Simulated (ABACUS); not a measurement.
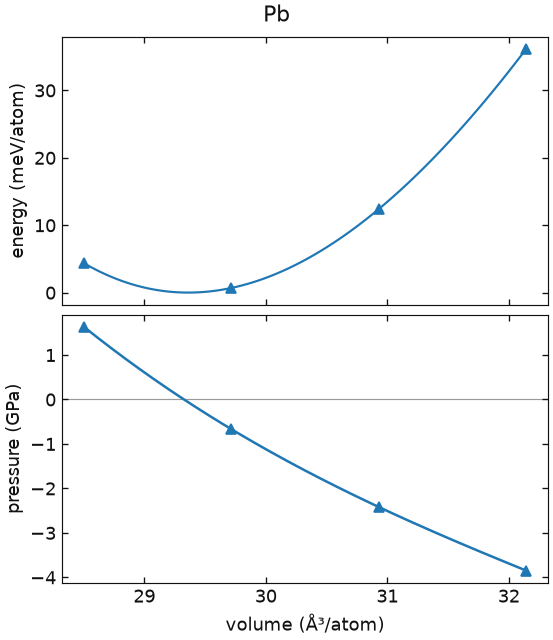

Plotted: energy and pressure against volume for Pb, space group Fm-3m (No. 225).

Cell as given: a = 3.500 Å, b = 3.500 Å, c = 3.500 Å, α = 60.00°, β = 60.00°, γ = 60.00°; 1 atom.

Calculation (ABACUS 3.10.1): DFT in plane waves or numerical atomic orbitals with pseudopotentials, no spin polarisation; energies at scaled volumes of the given cell, shape and fractions fixed, counted from the fit's minimum, third-order Birch-Murnaghan fit. Level: LDA.

k mesh 7×7×7; occupations Fermi–Dirac; smearing width 0.05 eV; potentials PseudoDojo NC SR 0.4.1 LDA standard; wave cutoff 775.5 eV; density cutoff 3102 eV; program settings basis pw.

Q: How stiff is the solid, and where is its volume at rest?

A: A third-order Birch–Murnaghan fit gives V0 = 29.36 Å³/atom, B0 = 52.5 GPa and B′ = 4.9.

Q: Read off the course of the pressure.

A: It falls from 1.63 GPa at volume 28.50 Å³/atom to −3.85 GPa at 32.14 Å³/atom, and changes sign near 29.4 Å³/atom.

Limits of the calculation: spin-orbit coupling left out, heavy elements.

Timing: 5 timed runs behind this (LDA equation of state) took 1 to 6 s of wall time each (median 1.9 s), on 4 MPI ranks of Intel Xeon Platinum 8488C (Sapphire Rapids). Launch command: `OMP_NUM_THREADS=1 mpirun -np 4 abacus > log`. The hosts were shared, so the times are rough.
